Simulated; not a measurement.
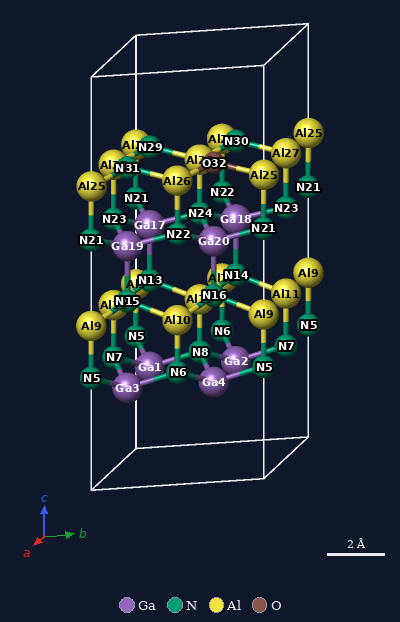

**Figure 1.** The structure (ball-and-stick view of the cell of the calculation, with the vacuum cut short, seen slightly off an axis; atoms are numbered from 1 in the order of the input). An atom can appear more than once, as a periodic image.

## Run report: Al8Ga8N15O, single-point calculation (part 1 of 2)

- system: Al8Ga8N15O (slab, 32 atoms in the cell)
- method: DFT LDA, scalar-relativistic, plane waves, PAW, spin-polarised

The structure derives from a Materials Project entry. It belongs to a series of runs on one base structure; here: O in place of N. Figures and captions count atoms from 1; the log counts them from 0 in places.

**The input**
```yaml
crystal:
  lattice:
    - [6.29056528, 0.0, 0.0]
    - [-3.14528264, 5.44778934, 0.0]
    - [0.0, 0.0, 26.2295945909]
  atoms:
    - { symbol: Ga, position: [0.3333333334, 0.1666666666, 0.3431238698] }
    - { symbol: Ga, position: [0.3333333332, 0.6666666665, 0.3431238698] }
    - { symbol: Ga, position: [0.8333333335, 0.1666666666, 0.3431238698] }
    - { symbol: Ga, position: [0.8333333334, 0.6666666665, 0.3431238698] }
    - { symbol: "N", position: [0.0, 0.0, 0.3685765099] }
    - { symbol: "N", position: [-2.0e-10, 0.4999999998, 0.3685765099] }
    - { symbol: "N", position: [0.5000000002, 0.0, 0.3685765099] }
    - { symbol: "N", position: [0.5, 0.4999999998, 0.3685765099] }
    - { symbol: Al, position: [0.0, 0.0, 0.4406891299] }
    - { symbol: Al, position: [-2.0e-10, 0.4999999998, 0.4406891299] }
    - { symbol: Al, position: [0.5000000002, 0.0, 0.4406891299] }
    - { symbol: Al, position: [0.5, 0.4999999998, 0.4406891299] }
    - { symbol: "N", position: [0.3333333334, 0.1666666666, 0.4625577] }
    - { symbol: "N", position: [0.3333333332, 0.6666666665, 0.4625577] }
    - { symbol: "N", position: [0.8333333335, 0.1666666666, 0.4625577] }
    - { symbol: "N", position: [0.8333333334, 0.6666666665, 0.4625577] }
    - { symbol: Ga, position: [0.3333655586, 0.1666344414, 0.5387354688] }
    - { symbol: Ga, position: [0.3333655585, 0.666731117, 0.5387354688] }
    - { symbol: Ga, position: [0.833268883, 0.1666344414, 0.5387354688] }
    - { symbol: Ga, position: [0.8333333334, 0.6666666665, 0.5374580093] }
    - { symbol: "N", position: [-0.0010707016, -0.0021414033, 0.5594895933] }
    - { symbol: "N", position: [-0.0010707018, 0.5010707015, 0.5594895933] }
    - { symbol: "N", position: [0.5000000002, 0.0, 0.5593309809] }
    - { symbol: "N", position: [0.5021414033, 0.5010707015, 0.5594895933] }
    - { symbol: Al, position: [0.0009576431, 0.0019152863, 0.6334972113] }
    - { symbol: Al, position: [0.000957643, 0.4990423567, 0.6334972113] }
    - { symbol: Al, position: [0.5000000002, 0.0, 0.6345460443] }
    - { symbol: Al, position: [0.4980847137, 0.4990423567, 0.6334972113] }
    - { symbol: "N", position: [0.3332492322, 0.1667507678, 0.6468816506], spin: 0.27 }
    - { symbol: "N", position: [0.333249232, 0.6664984641, 0.6468816506], spin: 0.27 }
    - { symbol: "N", position: [0.8335015359, 0.1667507678, 0.6468816506], spin: 0.27 }
    - { symbol: O, position: [0.8333333334, 0.6666666665, 0.6457624297] }
basis:
  ecutwfc: 420.0
  fft_grid_basis: typed
kpoints:
  mp_grid: { grid: [12, 12, 1] }
hamiltonian:
  xc: lda
  pseudopotentials: { kind: paw }
scf:
  occupations: { method: gaussian, width: 0.05 }
output:
  forces: true
  eigenvalues: true
  populations: true
  band_densities:
    - { e_range: [-2.0, -1.0] }
    - { e_range: [-1.0, -0.5] }
    - { e_range: [-0.5, -0.25] }
    - { e_range: [-0.25, 0.0] }
    - { e_range: [0.0, 0.25] }
    - { e_range: [0.25, 0.5] }
    - { e_range: [0.5, 1.0] }
    - { e_range: [1.0, 1.5] }
  band_residual_tolerance: 1.0e-05
  write_potential: true
  elf: true
  write_density: true
  volumetric_format: npy
efield:
  axis: 3
  dipole_correction: true
  ramp_width: 0.04
magnetization:
  spin_polarized: true
checkpoint:
  read: start.run
  write: ck
  compress: false
  write_wavefunctions: false
  write_every: 100000
```

Launched with:
```bash
dft run input.yaml --threads 4 --pin off --max-ram 8847MiB --backend cpu --events-out ev --progress --plain --runs-dir out
```

**What the program printed**
```
Warning: checkpoint.read: spin seed differs: saved 547975ebded2…, current 744dc0997e01…; the loaded state replaces the seed-built initial guess (but the starting_ns of a DFT+U solve that opens without the state's occupation matrices), so the run may converge into the producing seed's basin, or, where the symmetry group that follows from this deck's starting moments and starting_ns does not hold the saved magnetisation, lose that magnetisation at its first build. Where atoms have moved since the state was saved, this difference can also decide whether moments are moved with them. A self-consistent run of this deck without the state starts from its starting moments and, under a DFT+U term, its starting_ns
Engine: dft, x86_64-unknown-linux-gnu
Pseudopotentials: kind: paw
Pseudopotential: Ga, paw, valence charge 13, recommended cutoff 420 eV (normal), Ga.paw
Pseudopotential: N, paw, valence charge 5, recommended cutoff 420 eV (normal), N.paw
Pseudopotential: Al, paw, valence charge 3, recommended cutoff 420 eV (normal), Al.paw
Pseudopotential: O, paw, valence charge 6, recommended cutoff 420 eV (normal), O.paw
Functional definition: SPW92
  exchange = slater_x
  correlation = pw_c
Crystal: 32 atoms, lattice volume = 898.880 Å³
Basis set: ecut = 420 eV, 17595 PW (Γ)
Bands: 137, of which v1, the nominal top of the filled ones, is band 105 counted from 1 (104 counted from 0)
Symmetry: 6 space group operations
k-points: 19 of 144 (time reversal used)
Non-local potential: Ga, projectors of the file, l = 0: 2, l = 1: 2, l = 2: 3, l = 3: 1
Non-local potential: N, projectors of the file, l = 0: 2, l = 1: 2, l = 2: 1
Non-local potential: Al, projectors of the file, l = 0: 2, l = 1: 2, l = 2: 1
Non-local potential: O, projectors of the file, l = 0: 2, l = 1: 2, l = 2: 1
PAW form: soft (Blöchl's): semilocal exchange-correlation on the pseudo side does not see the compensation charge
PAW frozen core: Ga, regenerated for the run's functional, and the local potential with it (the file was generated under x = pbe(κ = 0.804, μ = 0.2195149727645171), c = pbe(β = 0.06672455060314922))
PAW frozen core: N, regenerated for the run's functional, and the local potential with it (the file was generated under x = pbe(κ = 0.804, μ = 0.2195149727645171), c = pbe(β = 0.06672455060314922))
PAW frozen core: Al, regenerated for the run's functional, and the local potential with it (the file was generated under x = pbe(κ = 0.804, μ = 0.2195149727645171), c = pbe(β = 0.06672455060314922))
PAW frozen core: O, regenerated for the run's functional, and the local potential with it (the file was generated under x = pbe(κ = 0.804, μ = 0.2195149727645171), c = pbe(β = 0.06672455060314922))
PAW one-centre angular grid: Ga, 590 points (default); XC on 64 Gauss nodes
PAW one-centre angular grid: N, 110 points (default); XC on 64 Gauss nodes
PAW one-centre angular grid: Al, 110 points (default); XC on 64 Gauss nodes
PAW one-centre angular grid: O, 110 points (default); XC on 64 Gauss nodes
Initial density: read from a saved state, or passed on in memory by an earlier SCF of this step, an earlier step, the calling program or the single point that the run made first
Stability of the state it starts from, as read at its close in the collinear treatment: not read negative (Ritz values of 1 − χ₀K, real part plus size of imaginary part, from 0.87 to 1.1, by its mixing steps under the symmetry group of the SCF that read it); its run was given moments
Starting moments: Σ|m| = 0.81 μB on 3 of 32 sites; this step starts from the density that it was given
Initial wavefunctions: pseudopotential atomic-orbital guess
Functional: x = slater, c = lda
iter 1 solved again at ethr=2.67e-5 eV; its pass at ethr=3.10e-3 eV (dr2=5.59e-2 eV) is discarded
SCF iter   1: F=—  HF=-39945.382413 eV  |F-HF|=—  |Δ(HF+E_count)|=         —  Δρ=5.13e-4 (↑2.03e-4 ↓5.13e-4)  dr2=3.89e-2  dr2_m=5.73e-4  M=1.157 μB ∫|m|=1.633 μB  β_m=1.20  ethr=2.67e-5  p=-0.358 e·Å  D=-7.21e-2 V/Å  ΔV_dip=1.89 eV  dr2_dipole=2.10e-2  V_vac-E_F(+/−)=6.30/4.41 eV  ⟨swp⟩=8.0  Hψ=38318  notcnv=0  defer=4
efield: sawtooth ramp at fractional position 0.9800 (handed on by an earlier solve), width 0.0400; the density the first Hamiltonian is built on has a dipole p = -0.358 e·Å; the dipole correction subtracts the counter field D = -7.21e-2 V/Å, which shifts the + side's vacuum level by +1.89 eV against the − side's; the planar-averaged density in the ramp window peaks in size at 1.1e-5 e/Å³
preconditioner: auto → LDOS  [metal: Δε(μ)=0.006 eV  Ē_g=14.706 eV  σ=0.050 eV  W_gap=0.07  n_scr=148 (ndim 8)  ℏωp=17.9 eV  f_vac=0.559  D(μ)=16.21/eV (n_scr^D=80)]
spin=Collinear: LDOS preconditioning applied to the charge; magnetization (m = ρ↑ − ρ↓) channel mixes plain (no charge-response kernel on spin).
SCF iter   2: F=—  HF=-39945.382578 eV  |F-HF|=—  |Δ(HF+E_count)|=   1.65e-4  Δρ=5.10e-4 (↑3.64e-4 ↓5.10e-4)  dr2=8.48e-2  dr2_m=1.15e-4  M=1.207 μB ∫|m|=1.642 μB  β_m=0.55  ethr=1.86e-5  p=-0.357 e·Å  D=-7.19e-2 V/Å  ΔV_dip=1.89 eV  dr2_dipole=4.60e-2  V_vac-E_F(+/−)=6.29/4.41 eV  ⟨swp⟩=2.1  Hψ=5878  notcnv=0  defer=33
density mixer auto → msr1: a metal under ldos (density of states about μ 0.69 of a free-electron gas's, 148 screened modes)
SCF iter   3: F=—  HF=-39945.381808 eV  |F-HF|=—  |Δ(HF+E_count)|=   7.71e-4  Δρ=2.78e-4 (↑2.38e-4 ↓2.78e-4)  dr2=2.79e-2  dr2_m=4.48e-5  M=1.167 μB ∫|m|=1.613 μB  β_m=0.77  ethr=1.86e-5  p=-0.356 e·Å  D=-7.16e-2 V/Å  ΔV_dip=1.88 eV  dr2_dipole=1.52e-2  V_vac-E_F(+/−)=6.29/4.41 eV  ⟨swp⟩=1.0  Hψ=5188  notcnv=0  defer=35
SCF iter   4: F=—  HF=-39945.381928 eV  |F-HF|=—  |Δ(HF+E_count)|=   1.20e-4  Δρ=6.98e-5 (↑5.14e-5 ↓6.98e-5)  dr2=1.06e-4  dr2_m=2.65e-5  M=1.121 μB ∫|m|=1.558 μB  β_m=0.89  ethr=1.33e-5  p=-0.354 e·Å  D=-7.13e-2 V/Å  ΔV_dip=1.87 eV  dr2_dipole=3.76e-5  V_vac-E_F(+/−)=6.29/4.42 eV  ⟨swp⟩=1.0  Hψ=4958  notcnv=0  defer=35
SCF iter   5: F=—  HF=-39945.382142 eV  |F-HF|=—  |Δ(HF+E_count)|=   2.14e-4  Δρ=4.44e-5 (↑4.30e-5 ↓4.44e-5)  dr2=2.00e-5  dr2_m=1.21e-5  M=1.143 μB ∫|m|=1.539 μB  β_m=0.94  ethr=5.09e-8  p=-0.354 e·Å  D=-7.13e-2 V/Å  ΔV_dip=1.87 eV  dr2_dipole=3.27e-6  V_vac-E_F(+/−)=6.29/4.42 eV  ⟨swp⟩=2.2  Hψ=9863  notcnv=0  defer=35
SCF iter   6: F=—  HF=-39945.381985 eV  |F-HF|=—  |Δ(HF+E_count)|=   1.57e-4  Δρ=5.05e-5 (↑5.05e-5 ↓4.97e-5)  dr2=6.40e-5  dr2_m=5.78e-6  M=1.158 μB ∫|m|=1.525 μB  β_m=0.57  ethr=9.57e-9  p=-0.354 e·Å  D=-7.13e-2 V/Å  ΔV_dip=1.87 eV  dr2_dipole=5.39e-6  V_vac-E_F(+/−)=6.29/4.42 eV  ⟨swp⟩=3.0  Hψ=12902  notcnv=0  defer=35
SCF iter   7: F=—  HF=-39945.382001 eV  |F-HF|=—  |Δ(HF+E_count)|=   1.56e-5  Δρ=1.40e-5 (↑1.40e-5 ↓1.33e-5)  dr2=8.08e-6  dr2_m=6.06e-7  M=1.181 μB ∫|m|=1.501 μB  β_m=0.66  ethr=9.57e-9  p=-0.354 e·Å  D=-7.12e-2 V/Å  ΔV_dip=1.87 eV  dr2_dipole=2.79e-6  V_vac-E_F(+/−)=6.29/4.43 eV  ⟨swp⟩=3.0  Hψ=12528  notcnv=0  defer=35
SCF iter   8: F=—  HF=-39945.382001 eV  |F-HF|=—  |Δ(HF+E_count)|=   4.71e-7  Δρ=7.19e-6 (↑5.28e-6 ↓7.19e-6)  dr2=4.61e-6  dr2_m=1.54e-7  M=1.184 μB ∫|m|=1.500 μB  β_m=0.71  ethr=3.87e-9  p=-0.354 e·Å  D=-7.12e-2 V/Å  ΔV_dip=1.87 eV  dr2_dipole=2.44e-6  V_vac-E_F(+/−)=6.29/4.43 eV  ⟨swp⟩=2.0  Hψ=8810  notcnv=0  defer=35
SCF iter   9: F=—  HF=-39945.382002 eV  |F-HF|=—  |Δ(HF+E_count)|=   1.21e-6  Δρ=3.33e-6 (↑3.05e-6 ↓3.33e-6)  dr2=3.92e-7  dr2_m=5.60e-8  M=1.183 μB ∫|m|=1.502 μB  β_m=0.79  ethr=2.20e-9  p=-0.354 e·Å  D=-7.12e-2 V/Å  ΔV_dip=1.87 eV  dr2_dipole=1.53e-7  V_vac-E_F(+/−)=6.29/4.43 eV  ⟨swp⟩=1.2  Hψ=4870  notcnv=0  defer=35
SCF iter  10: F=—  HF=-39945.382003 eV  |F-HF|=—  |Δ(HF+E_count)|=   3.71e-7  Δρ=2.23e-6 (↑2.23e-6 ↓2.20e-6)  dr2=1.27e-7  dr2_m=3.26e-8  M=1.184 μB ∫|m|=1.502 μB  β_m=0.89  ethr=4.78e-11  p=-0.354 e·Å  D=-7.12e-2 V/Å  ΔV_dip=1.87 eV  dr2_dipole=4.42e-8  V_vac-E_F(+/−)=6.29/4.42 eV  ⟨swp⟩=32.2  Hψ=54323  notcnv=0
SCF iter  11: F=—  HF=-39945.382003 eV  |F-HF|=—  |Δ(HF+E_count)|=   2.63e-7  Δρ=2.18e-6 (↑2.18e-6 ↓1.99e-6)  dr2=1.95e-7  dr2_m=1.93e-8  M=1.183 μB ∫|m|=1.503 μB  β_m=0.75  ethr=4.78e-11  p=-0.354 e·Å  D=-7.12e-2 V/Å  ΔV_dip=1.87 eV  dr2_dipole=7.39e-8  V_vac-E_F(+/−)=6.29/4.42 eV  ⟨swp⟩=20.0  Hψ=45562  notcnv=0
SCF iter  12: F=—  HF=-39945.382003 eV  |F-HF|=—  |Δ(HF+E_count)|=   2.78e-8  Δρ=1.42e-6 (↑1.28e-6 ↓1.42e-6)  dr2=5.30e-8  dr2_m=1.21e-8  M=1.184 μB ∫|m|=1.504 μB  β_m=0.76  ethr=4.78e-11  p=-0.354 e·Å  D=-7.12e-2 V/Å  ΔV_dip=1.87 eV  dr2_dipole=1.99e-8  V_vac-E_F(+/−)=6.29/4.42 eV  ⟨swp⟩=16.9  Hψ=45367  notcnv=0
SCF iter  13: F=—  HF=-39945.382003 eV  |F-HF|=—  |Δ(HF+E_count)|=   1.29e-7  Δρ=9.93e-7 (↑9.93e-7 ↓8.09e-7)  dr2=1.07e-8  dr2_m=5.05e-9  M=1.184 μB ∫|m|=1.504 μB  β_m=0.86  ethr=2.53e-11  p=-0.354 e·Å  D=-7.12e-2 V/Å  ΔV_dip=1.87 eV  dr2_dipole=3.35e-10  V_vac-E_F(+/−)=6.29/4.42 eV  ⟨swp⟩=17.9  Hψ=43221  notcnv=0
SCF iter  14: F=—  HF=-39945.382003 eV  |F-HF|=—  |Δ(HF+E_count)|=   3.13e-8  Δρ=7.95e-7 (↑7.95e-7 ↓7.39e-7)  dr2=5.30e-9  dr2_m=4.09e-9  M=1.184 μB ∫|m|=1.505 μB  β_m=0.93  ethr=5.12e-12  p=-0.354 e·Å  D=-7.12e-2 V/Å  ΔV_dip=1.87 eV  dr2_dipole=6.30e-10  V_vac-E_F(+/−)=6.29/4.42 eV  ⟨swp⟩=17.2  Hψ=39846  notcnv=0
SCF iter  15: F=-39945.382003 eV  HF=-39945.382003 eV  |F-HF|=7.20e-10  |Δ(HF+E_count)|=   6.01e-8  Δρ=2.87e-7 (↑2.87e-7 ↓2.60e-7)  dr2=3.04e-9  dr2_m=2.78e-10  M=1.183 μB ∫|m|=1.506 μB  ethr=2.54e-12  p=-0.354 e·Å  D=-7.12e-2 V/Å  ΔV_dip=1.87 eV  dr2_dipole=4.88e-10  V_vac-E_F(+/−)=6.29/4.42 eV  ⟨swp⟩=18.2  Hψ=43614  notcnv=0
SCF 1 converged in 15 iterations: F = -39945.382003 eV  dr2 = 3.04e-9
  greatest PAW one-centre occupation: 0.996 electrons in one spin orbital (limit 2), on the Ga atom at site 16 (counted from 0), in its partial waves of l = 2
```

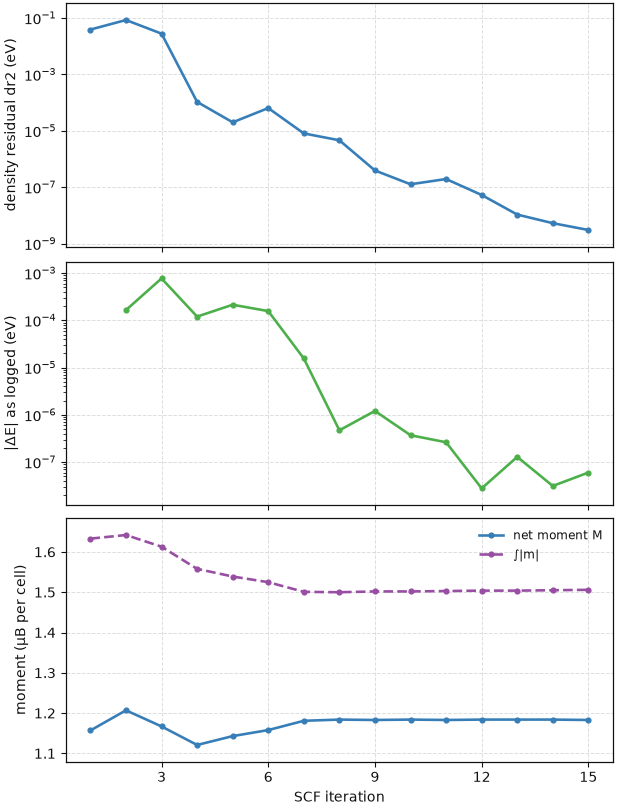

**Figure 2.** Convergence of the self-consistent field: density residual dr2, size of the energy change and magnetic moment against the SCF iteration. The residual falls unevenly and jumps up by a factor of two or more 2 times on the way down. The net moment stays at 1.2 μB per cell.

```
WARN: The output density's exchange-correlation potential varies sharply where the density is thin. Do not read a vacuum level from v_tot or v_xc, or from such a field of the output density. On a cell that repeats whose density bears no net charge and no dipole along the vacuum's axis use v_es (v_loc + v_h of the components); under efield.dipole_correction with no amplitude use v_es + v_field, which holds any external_charges[].barrier, or the levels of the report's work_function block, which leave it out; under a non-zero efield.amplitude the vacuum is tilted and has no level; on a cell that repeats and bears such a dipole with no correction it is tilted too, and efield.dipole_correction with no amplitude gives each side of its ramp a level where efield: is served; in a cell that repeats whose density bears a net charge (total_charge, or a fill off its count) it is curved and has none; of a slab under crystal.periodic whose density bears no net charge use v_es, which has a level on each side, short of where the two are joined; of another it falls or rises all the way out and has none; of a slab beside external_charges read slab_vacuum_level instead, which it has where they leave it neutral. The grid or the basis barely resolves most such structure, and the values can differ between equally converged runs; as a rule a tighter scf.convergence.dr2_threshold does not remove it. Where the density itself ripples (under the LDA too) a higher basis.ecutwfc lessens it. The files hold the spikes' plane waves up to the density's cutoff. Files: v_tot_of_output_density and the like, and their columns of v_z.tsv (output.write_potential); v_xc_of_output_density and the like, and their columns of v_comp_z.tsv (output.write_potential_components). Measured: with its Gaussian average of σ = 0.25 Å subtracted twice, the exchange-correlation potential is over 0.1 eV at 165 of the grid points where the equally averaged density (valence and model cores) is under 1e-3 e/Å³, and 0.268 eV at the most among them, at an averaged density of 2.2e-5 e/Å³. The input density's (outcome.potential() and, of a run that writes arrays, v_tot and v_xc) is over 0.1 eV, so measured, at 165 points of its own thin density, 0.268 eV at the most. See output.write_potential in the manual, Limitations
SCF converged after 15 iterations
Magnetization: 1.1835 μB (105.0917 up, 103.9083 down)
Absolute magnetization: 1.5073 μB (∫|ρ↑−ρ↓|, with the PAW one-centre terms)
Spin contamination: 0.1328 ħ² per cell (⟨S²⟩ above its minimum at these occupations)
Per-site moments (μB) at R_I (Å): [(-0.003364050699264468, 0.7980896794208231), (-0.003364050699264592, 0.798089679420823), (-0.0033640506992644627, 0.7980896794208224), (0.0008075811697530091, 0.7980896794911292), (-0.005437182257706333, 0.7802374748386456), (-0.00543718225770627, 0.7802374748386456), (-0.013194431485205195, 0.7802374748386456), (-0.0054371822577062735, 0.7802374748386456), (-0.00017040798737133638, 0.7802374748386456), (-0.00017040798737132966, 0.7802374748386456), (-0.0006941722468318447, 0.7802374748386456), (-0.00017040798737131, 0.7802374748386456), (0.004852126615688126, 0.7855523112534976), (0.0048521266156882435, 0.7855523112534976), (0.004852126615688152, 0.7855523112534969), (0.004551083905727488, 0.7855523113249256), (0.0023050030040268708, 0.781375050896629), (0.0023050030040266344, 0.7813750508966291), (0.0023050030040268933, 0.7813750508966287), (0.0010607534018735323, 0.7815011269891331), (0.026420871543916834, 0.7815011269891335), (0.026420871543916893, 0.7815011269891335), (0.05724970193639528, 0.7813750508966287), (0.026420871543916848, 0.7815011269891331), (-0.0006722920710089475, 0.7606502910184584), (-0.000672292071009102, 0.7606502910184587), (-0.00031881170602091736, 0.7612407305202428), (-0.000672292071009088, 0.7606502910184586), (0.24331175893909288, 0.7606502910184586), (0.24331175893909276, 0.7606502910184586), (0.243311758939093, 0.7606502910184584), (-0.003044060067319254, 0.7649738102174661)]
Free energy (F): -39945.382003 eV
Harris-Foulkes:  -39945.382003 eV  (|F-HF|=7.20e-10)
Internal energy: -39945.361678 eV  (E = F + TS)
E sigma→0 (E₀):  -39945.371841 eV
Entropy (-TS):   -0.020325 eV (-0.635 meV/atom)
Fermi energy:    0.300812 eV
Dipole field:    D = -0.071229 V/Å  (p = -0.353830 e·Å, saw-weighted, corrected)
Work function:   Φ+ = 6.2933 eV   Φ− = 4.4250 eV
Levels:          The Fermi level and band energies are counted from a zero that moves with the ramp; work functions are not
--- Per-component energies (eV) ---
  E_band       = -1927.266998
  E_kinetic    = 3279.557865
  E_local      = -216746.014040  (includes V_loc(G=0)·N_el)
  E_nonlocal   = 4281.990268
  E_hartree    = 106468.704113
  E_xc         = -1831.539827
  E_vxc        = -1939.641478  (∫ρ·V_xc dr)
  E_paw        = -20799.596110  (= ΣΔE_a)
  E_vpaw       = -3732.427626  (= ΣTr[D̂ρ^β])
  E_aug_tail   = 0.003108  (compensation charges beyond the density's cutoff)
  E_efield     = 0.012601  (sawtooth field / dipole correction)
  E_vefield    = -8.152447  (∫n·V_field dr)
  E_ewald      = 85385.949191
  E_core_change = 15.571154  (= ΣΔE_core)
  E_smearing   = -0.020325  (= −TS)
  E_closure    = 0.000000  (closes the sum)
  Σ components = -39945.382003   (vs F -39945.382003, Δ=0.00e0)
```

The run behind this (32 atoms in its input) took 5.9 min of wall time on 4 threads of Intel Xeon Platinum 8259CL (Skylake/Cascade Lake), with a peak memory of 4.8 GiB. The host was shared, and the program was a development build.
